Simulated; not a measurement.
# Run report: NiSe₂, single-point calculation (part 1 of 2)

- system: NiSe₂ (12 atoms in the cell)
- method: DFT PBE+U, scalar-relativistic, plane waves, PAW, Ueff = 6.2 eV on Ni d, spin-polarised

The structure derives from an entry of the Crystallography Open Database. Figures and captions count atoms from 1; the log counts them from 0 in places.

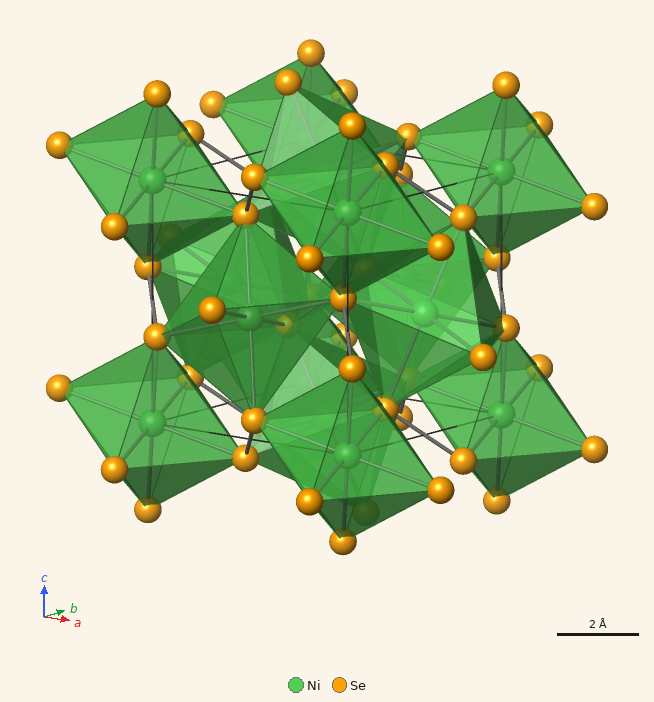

**Figure 1.** The structure as given in the input (polyhedral view of the cell of the calculation, seen at an oblique angle; polyhedra are completed across the faces of the cell).

**Summary**

```csv
quantity,value
outcome,converged
space group (tolerance 0.01 Å),Pa-3 (205)
electrons treated,200
free energy,−67105.7662 eV
Fermi energy,11.029 eV
gap on the k-point mesh,0.44 eV
net moment of the cell,4.00 μB
integrated absolute moment,7.20 μB
pressure,−0.49 GPa
largest force (length of the vector),0.079 eV/Å
hardware,"8 threads of Intel Xeon @ 2.70GHz, 189 GiB of memory available, shared host"
wall time,32 s (CPU time 3.6 min)
peak memory,2 GiB
```

**Notes**

The electronic state found may not be the lowest one. Warnings of the run: another magnetic order may lie lower.

**Input**
```yaml
crystal:
  lattice:
    - [6.1982406659, 0.0008544002, 0.0008544002]
    - [0.0008544002, 6.1982406659, 0.0008544002]
    - [0.0008544002, 0.0008544002, 6.1982406659]
  atoms:
    - { symbol: Ni, position: [0.0, 0.0, 0.0], spin: 4.0 }
    - { symbol: Ni, position: [0.5, 0.0, 0.5], spin: 4.0 }
    - { symbol: Ni, position: [0.5, 0.5, 0.0], spin: 4.0 }
    - { symbol: Ni, position: [0.0, 0.5, 0.5], spin: -4.0 }
    - { symbol: Se, position: [0.3885270898, 0.3885270898, 0.3885270898] }
    - { symbol: Se, position: [0.1115163545, 0.6115089627, 0.8884439581] }
    - { symbol: Se, position: [0.8884439581, 0.1115163545, 0.6115089627] }
    - { symbol: Se, position: [0.6115089627, 0.8884439581, 0.1115163545] }
    - { symbol: Se, position: [0.6114729102, 0.6114729102, 0.6114729102] }
    - { symbol: Se, position: [0.8884836455, 0.3884910373, 0.1115560419] }
    - { symbol: Se, position: [0.1115560419, 0.8884836455, 0.3884910373] }
    - { symbol: Se, position: [0.3884910373, 0.1115560419, 0.8884836455] }
basis:
  ecutwfc: 420
  ecutrho_ratio: 4
kpoints:
  mp_grid: { grid: [3, 3, 3] }
hamiltonian:
  xc: pbe
  hubbard: { sites: [{ species: Ni, l: d, u_eff: 6.2 }] }
scf:
  occupations: { method: gaussian, width: 0.05 }
output:
  forces: true
  stress: true
  eigenvalues: true
  populations: true
  hubbard: { sites: [{ species: Ni, l: d }] }
magnetization:
  spin_polarized: true
```

Run as:
```bash
dft run input.yaml --threads 8 --pin off --max-ram 22528MiB --backend cpu --events-out ev --progress --plain --runs-dir out
```

**Output**
```
Warning: where an SCF of this run starts from atoms to list the orders of its open shells, Ni (sites 0, 1, 2, from 0) starts with 2.00 μB on its 3d shell, in the place of the 4.00 μB that the deck gives it: its open shells can hold no more by Hund's first rule. To start from spheres of the given moment, type scf.initial_density.shell_occupations: []
Warning: where an SCF of this run starts from atoms to list the orders of its open shells, Ni (site 3, from 0) starts with -2.00 μB on its 3d shell, in the place of the -4.00 μB that the deck gives it: its open shells can hold no more by Hund's first rule. To start from spheres of the given moment, type scf.initial_density.shell_occupations: []
Ni: projections on atomic orbitals take those of the free atom [Ne] 3s2 3p6 3d8 4s2, of charge +0.00 (hamiltonian.pseudopotentials.projection_atoms); the dataset's partial waves leave at most 1.6e-6 of an orbital's norm unspanned inside its sphere
Se: projections on atomic orbitals take those of the free atom [Ar] 3d10 4s2 4p4, of charge +0.00 (hamiltonian.pseudopotentials.projection_atoms); the dataset's partial waves leave at most 2.3e-6 of an orbital's norm unspanned inside its sphere
Engine: dft, x86_64-unknown-linux-gnu
Pseudopotentials: kind: paw
Pseudopotential: Ni, paw, valence charge 18, recommended cutoff 420 eV (normal), Ni.paw
Pseudopotential: Se, paw, valence charge 16, recommended cutoff 420 eV (normal), Se.paw
Functional definition: PBE
  parameter kappa = 0.804
  parameter beta = 0.06672455060314922
  exchange = pbe_x(kappa = kappa, mu = beta*pi^2/3)
  correlation = pbe_c(beta = beta)
Crystal: 12 atoms, lattice volume = 238.125 Å³
Basis set: ecut = 420 eV, 4697 PW (Γ), exchange–correlation on 90×90×90 points (8 copies of the dense FFT grid, shifted against one another)
Bands: 130, of which v1, the nominal top of the filled ones, is band 100 counted from 1 (99 counted from 0)
Symmetry: 2 space group operations
Space group: P-1 (ITA 2), of the structure as read, at distance tolerance 6.2e-5 Å
Magnetic group: BNS 2.4 (UNI 4), of the structure as read, at distance tolerance 6.2e-5 Å
k-points: 14 of 27
Non-local potential: Ni, projectors of the file, l = 0: 3, l = 1: 2, l = 2: 3, l = 3: 1
Non-local potential: Se, projectors of the file, l = 0: 2, l = 1: 2, l = 2: 3, l = 3: 1
PAW form: soft (Blöchl's): semilocal exchange-correlation on the pseudo side does not see the compensation charge
PAW one-centre angular grid: Ni, 590 points (default); XC on 64 Gauss nodes
PAW one-centre angular grid: Se, 590 points (default); XC on 64 Gauss nodes
Initial density: superposition of atomic densities (chi_scale 0.1, normalization cell, long waves kept (reshape's long-wave potential 0.00 eV rms))
Starting moments: Σ|m| = 16 μB on 4 of 12 sites
Initial wavefunctions: pseudopotential atomic-orbital guess
Functional: x = pbe(κ = 0.804, μ = 0.2195149727645171), c = pbe(β = 0.06672455060314922)
SCF iter   1: F=—  HF=-67099.457239 eV  |F-HF|=—  |Δ(HF+E_count)|=         —  Δρ=2.73e-1 (↑1.76e-1 ↓2.73e-1)  dr2=1.07e2  dr2_m=8.98e1  M=1.240 μB ∫|m|=2.655 μB  β_m=0.30  ethr=3.10e-3  ⟨swp⟩=5.8  Hψ=12824  notcnv=0  defer=61
preconditioner: auto → Kerker (q_TF=auto, 2.650 Å⁻¹)  [metal: Δε(μ)=0.001 eV  Ē_g=12.270 eV  σ=0.050 eV  W_gap=0.01  n_scr=80 (ndim 8)  ℏωp=22.6 eV  f_vac=0.000  D(μ)=10.88/eV (n_scr^D=92)]
spin=Collinear: Kerker preconditioning applied to the charge; magnetization (m = ρ↑ − ρ↓) channel mixes plain (no charge-response kernel on spin).
SCF iter   2: F=—  HF=-67098.995091 eV  |F-HF|=—  |Δ(HF+E_count)|=   4.62e-1  Δρ=1.00e-1 (↑1.00e-1 ↓9.18e-2)  dr2=5.39e0  dr2_m=1.87e1  M=3.302 μB ∫|m|=6.084 μB  β_m=0.30  ethr=3.10e-3  ⟨swp⟩=4.0  Hψ=7571  notcnv=0  defer=614
SCF iter   3: F=—  HF=-67101.719393 eV  |F-HF|=—  |Δ(HF+E_count)|=    2.72e0  Δρ=9.06e-2 (↑7.21e-2 ↓9.06e-2)  dr2=8.06e0  dr2_m=1.36e1  M=2.777 μB ∫|m|=5.292 μB  β_m=0.30  ethr=2.70e-3  ⟨swp⟩=2.9  Hψ=5099  notcnv=0  defer=614
SCF iter   4: F=—  HF=-67104.067812 eV  |F-HF|=—  |Δ(HF+E_count)|=    2.35e0  Δρ=5.67e-2 (↑5.67e-2 ↓4.68e-2)  dr2=1.76e1  dr2_m=1.06e0  M=4.000 μB ∫|m|=7.561 μB  β_m=1.00  ethr=2.70e-3  ⟨swp⟩=3.0  Hψ=5440  notcnv=0  defer=614
SCF iter   5: F=—  HF=-67104.361580 eV  |F-HF|=—  |Δ(HF+E_count)|=   2.94e-1  Δρ=3.07e-2 (↑3.07e-2 ↓2.39e-2)  dr2=5.99e0  dr2_m=5.22e-2  M=4.000 μB ∫|m|=7.494 μB  β_m=0.30  ethr=2.70e-3  ⟨swp⟩=2.2  Hψ=4975  notcnv=0  defer=614
SCF iter   6: F=—  HF=-67104.787403 eV  |F-HF|=—  |Δ(HF+E_count)|=   4.26e-1  Δρ=1.70e-2 (↑1.70e-2 ↓8.93e-3)  dr2=8.69e-1  dr2_m=1.60e-1  M=4.000 μB ∫|m|=7.269 μB  β_m=0.30  ethr=2.70e-3  ⟨swp⟩=2.0  Hψ=4155  notcnv=0  defer=614
Mixer restart at iter 6: flushing history
spin-set hold released at iteration 6 (site moments contracting): the magnetisation degrees of freedom join the quasi-Newton model from the next iteration; the mixer history was flushed
SCF iter   7: F=—  HF=-67105.264873 eV  |F-HF|=—  |Δ(HF+E_count)|=   4.77e-1  Δρ=1.12e-2 (↑1.12e-2 ↓7.14e-3)  dr2=3.84e-1  dr2_m=9.18e-2  M=4.000 μB ∫|m|=7.255 μB  β_m=0.65  ethr=4.34e-4  ⟨swp⟩=2.0  Hψ=4258  notcnv=0  defer=614
SCF iter   8: F=—  HF=-67105.837949 eV  |F-HF|=—  |Δ(HF+E_count)|=   5.73e-1  Δρ=1.02e-2 (↑5.40e-3 ↓1.02e-2)  dr2=4.66e-1  dr2_m=1.68e-2  M=4.000 μB ∫|m|=7.309 μB  β_m=0.51  ethr=1.92e-4  ⟨swp⟩=2.5  Hψ=6498  notcnv=0  defer=614
SCF iter   9: F=—  HF=-67105.759492 eV  |F-HF|=—  |Δ(HF+E_count)|=   7.85e-2  Δρ=2.01e-3 (↑1.44e-3 ↓2.01e-3)  dr2=2.62e-2  dr2_m=2.61e-3  M=4.000 μB ∫|m|=7.271 μB  β_m=0.75  ethr=1.92e-4  ⟨swp⟩=2.5  Hψ=5654  notcnv=0  defer=614
SCF iter  10: F=—  HF=-67105.766134 eV  |F-HF|=—  |Δ(HF+E_count)|=   6.64e-3  Δρ=2.69e-3 (↑1.20e-3 ↓2.69e-3)  dr2=1.71e-2  dr2_m=3.10e-3  M=4.000 μB ∫|m|=7.230 μB  β_m=0.88  ethr=1.31e-5  ⟨swp⟩=2.0  Hψ=4664  notcnv=0  defer=614
SCF iter  11: F=—  HF=-67105.768368 eV  |F-HF|=—  |Δ(HF+E_count)|=   2.23e-3  Δρ=2.46e-3 (↑1.03e-3 ↓2.46e-3)  dr2=1.88e-2  dr2_m=1.69e-3  M=4.000 μB ∫|m|=7.236 μB  β_m=0.92  ethr=8.53e-6  ⟨swp⟩=2.0  Hψ=5668  notcnv=0  defer=614
SCF iter  12: F=—  HF=-67105.767982 eV  |F-HF|=—  |Δ(HF+E_count)|=   3.86e-4  Δρ=1.50e-3 (↑1.50e-3 ↓1.48e-3)  dr2=1.18e-2  dr2_m=8.81e-4  M=4.000 μB ∫|m|=7.214 μB  β_m=0.76  ethr=8.53e-6  ⟨swp⟩=2.0  Hψ=6098  notcnv=0  defer=614
SCF iter  13: F=—  HF=-67105.766049 eV  |F-HF|=—  |Δ(HF+E_count)|=   1.93e-3  Δρ=2.20e-4 (↑6.82e-5 ↓2.20e-4)  dr2=1.08e-4  dr2_m=2.63e-5  M=4.000 μB ∫|m|=7.231 μB  β_m=0.88  ethr=5.91e-6  ⟨swp⟩=2.0  Hψ=6788  notcnv=0  defer=614
SCF iter  14: F=—  HF=-67105.766215 eV  |F-HF|=—  |Δ(HF+E_count)|=   1.66e-4  Δρ=1.11e-4 (↑1.11e-4 ↓9.56e-5)  dr2=6.32e-5  dr2_m=9.28e-6  M=4.000 μB ∫|m|=7.229 μB  β_m=0.83  ethr=5.41e-8  ⟨swp⟩=2.0  Hψ=5602  notcnv=0  defer=614
SCF iter  15: F=—  HF=-67105.766223 eV  |F-HF|=—  |Δ(HF+E_count)|=   8.25e-6  Δρ=6.56e-5 (↑5.63e-5 ↓6.56e-5)  dr2=2.15e-5  dr2_m=2.54e-6  M=4.000 μB ∫|m|=7.229 μB  β_m=0.85  ethr=3.16e-8  ⟨swp⟩=2.0  Hψ=5378  notcnv=0  defer=614
SCF iter  16: F=—  HF=-67105.766227 eV  |F-HF|=—  |Δ(HF+E_count)|=   4.25e-6  Δρ=2.58e-5 (↑2.03e-5 ↓2.58e-5)  dr2=3.07e-6  dr2_m=3.91e-7  M=4.000 μB ∫|m|=7.229 μB  β_m=0.93  ethr=1.08e-8  ⟨swp⟩=2.0  Hψ=5588  notcnv=0  defer=614
SCF iter  17: F=—  HF=-67105.766234 eV  |F-HF|=—  |Δ(HF+E_count)|=   6.94e-6  Δρ=3.68e-5 (↑3.68e-5 ↓2.88e-5)  dr2=6.15e-6  dr2_m=5.67e-7  M=4.000 μB ∫|m|=7.230 μB  β_m=0.96  ethr=1.53e-9  ⟨swp⟩=2.0  Hψ=5588  notcnv=0  defer=614
SCF iter  18: F=—  HF=-67105.766239 eV  |F-HF|=—  |Δ(HF+E_count)|=   4.91e-6  Δρ=5.73e-5 (↑2.85e-5 ↓5.73e-5)  dr2=1.07e-5  dr2_m=6.39e-7  M=4.000 μB ∫|m|=7.229 μB  β_m=0.69  ethr=1.53e-9  ⟨swp⟩=2.0  Hψ=5826  notcnv=0  defer=614
SCF iter  19: F=—  HF=-67105.766239 eV  |F-HF|=—  |Δ(HF+E_count)|=   7.00e-7  Δρ=2.08e-5 (↑2.08e-5 ↓9.71e-6)  dr2=1.51e-6  dr2_m=1.84e-7  M=4.000 μB ∫|m|=7.229 μB  β_m=0.84  ethr=1.53e-9  ⟨swp⟩=2.0  Hψ=5812  notcnv=0  defer=614
SCF iter  20: F=—  HF=-67105.766239 eV  |F-HF|=—  |Δ(HF+E_count)|=   3.78e-7  Δρ=8.81e-6 (↑8.81e-6 ↓8.78e-6)  dr2=6.10e-7  dr2_m=6.00e-8  M=4.000 μB ∫|m|=7.229 μB  β_m=0.92  ethr=7.53e-10  ⟨swp⟩=2.0  Hψ=5447  notcnv=0  defer=614
SCF iter  21: F=—  HF=-67105.766240 eV  |F-HF|=—  |Δ(HF+E_count)|=   6.64e-7  Δρ=2.21e-5 (↑9.16e-6 ↓2.21e-5)  dr2=1.81e-6  dr2_m=1.05e-7  M=4.000 μB ∫|m|=7.229 μB  β_m=0.75  ethr=3.05e-10  ⟨swp⟩=2.0  Hψ=5812  notcnv=0  defer=614  recentre
SCF iter  22: F=—  HF=-67105.766239 eV  |F-HF|=—  |Δ(HF+E_count)|=   1.29e-7  Δρ=6.29e-6 (↑2.79e-6 ↓6.29e-6)  dr2=1.92e-7  dr2_m=1.04e-8  M=4.000 μB ∫|m|=7.229 μB  β_m=0.87  ethr=3.05e-10  ⟨swp⟩=2.0  Hψ=5812  notcnv=0  defer=614
SCF iter  23: F=—  HF=-67105.766240 eV  |F-HF|=—  |Δ(HF+E_count)|=   9.75e-8  Δρ=7.62e-6 (↑7.62e-6 ↓3.44e-6)  dr2=1.83e-7  dr2_m=2.04e-8  M=4.000 μB ∫|m|=7.229 μB  β_m=0.94  ethr=5.00e-11  ⟨swp⟩=11.0  Hψ=18198  notcnv=0
SCF iter  24: F=-67105.766240 eV  HF=-67105.766240 eV  |F-HF|=4.78e-8  |Δ(HF+E_count)|=   2.01e-8  Δρ=3.89e-6 (↑1.66e-6 ↓3.89e-6)  dr2=4.87e-8  dr2_m=4.36e-9  M=4.000 μB ∫|m|=7.229 μB  ethr=5.00e-11  ⟨swp⟩=2.0  Hψ=11982  notcnv=0
SCF 1 converged in 24 iterations: F = -67105.766240 eV  dr2 = 4.87e-8
  greatest PAW one-centre occupation: 1.002 electrons in one spin orbital (limit 2), on the Ni atom at site 3 (counted from 0), in its partial waves of l = 1
```

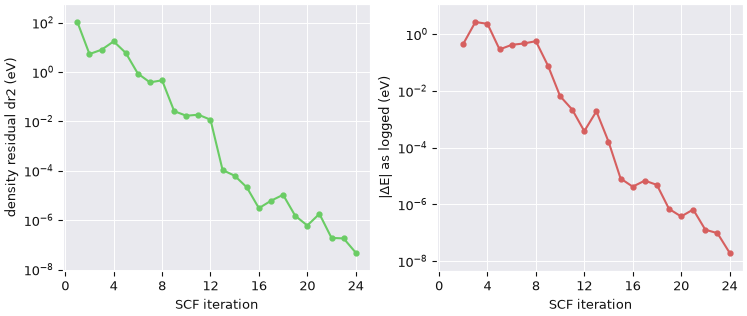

**Figure 2.** Convergence of the self-consistent field: density residual dr2 and size of the energy change against the SCF iteration. The residual falls unevenly and jumps up by a factor of two or more 3 times on the way down.

```
WARN: an SCF from antiferromagnetic starting moments (4.00, 4.00, -4.00, -4.00, 0.00, 0.00, 0.00, 0.00, 0.00, 0.00, 0.00, 0.00 Bohr magnetons, atom by atom) was not made, by what the run has read of turns of its moments that order reads lower: the deck asks for what bars it, or types moments that do (magnetization.spin_polarized, in the input reference, names some of the keys), or the run goes by scf.lower_state_search: light, the default, which as a rule tries one only behind a close that has lost an order of both signs, or on which an open d or half-filled 4f shell of a PAW file has lost a moment that was set nearer to Hund's than to what is left; or, under a Hubbard U, one that names an f shell that the input leaves bare beside given moments, or a larger moment for a shell of low spin that is given one. standard, with a start from the atoms, tries one behind each close (in a relaxation, ahead of its steps or at their end). To set out from that order, type those moments (crystal.atoms[].spin; where shells were raised to Hund's moment, beside crystal.symmetry.detect: false) under scf.lower_state_search: light. The bands of the close that named these starting moments, or of the one ahead of a search that led to it (under cold or Methfessel-Paxton smearing those of the Gaussian ahead of it) read a cost of -132.77 meV for the turn to them, carried on from a small turn (-132.77 by the pairs of d shells alone)
SCF converged after 24 iterations
Magnetization: 4.0000 μB (102.0000 up, 98.0000 down)
Absolute magnetization: 7.2032 μB (∫|ρ↑−ρ↓|, with the PAW one-centre terms)
Spin contamination: 1.8408 ħ² per cell (⟨S²⟩ above its minimum at these occupations)
Per-site moments (μB) at R_I (Å): [(1.511921187009584, 1.0720145954375204), (1.511885485543779, 1.0719100841216844), (1.5118571866361374, 1.0719100841216844), (-1.4403251168073874, 1.0719100841216844), (0.04971280622542097, 0.9875794968173522), (0.049773040492692544, 0.987696637872085), (0.04969020354301592, 0.9876966378720847), (0.10861693123562648, 0.9876966378720847), (0.049712806225420965, 0.9875794968173522), (0.04977304049269191, 0.987696637872085), (0.04969020354301622, 0.9876966378720847), (0.10861693123562709, 0.9876966378720847)]
Free energy (F): -67105.766240 eV
Harris-Foulkes:  -67105.766240 eV  (|F-HF|=4.78e-8)
Internal energy: -67105.766240 eV  (E = F + TS)
E sigma→0 (E₀):  -67105.766240 eV
Fermi energy:    11.029041 eV
```
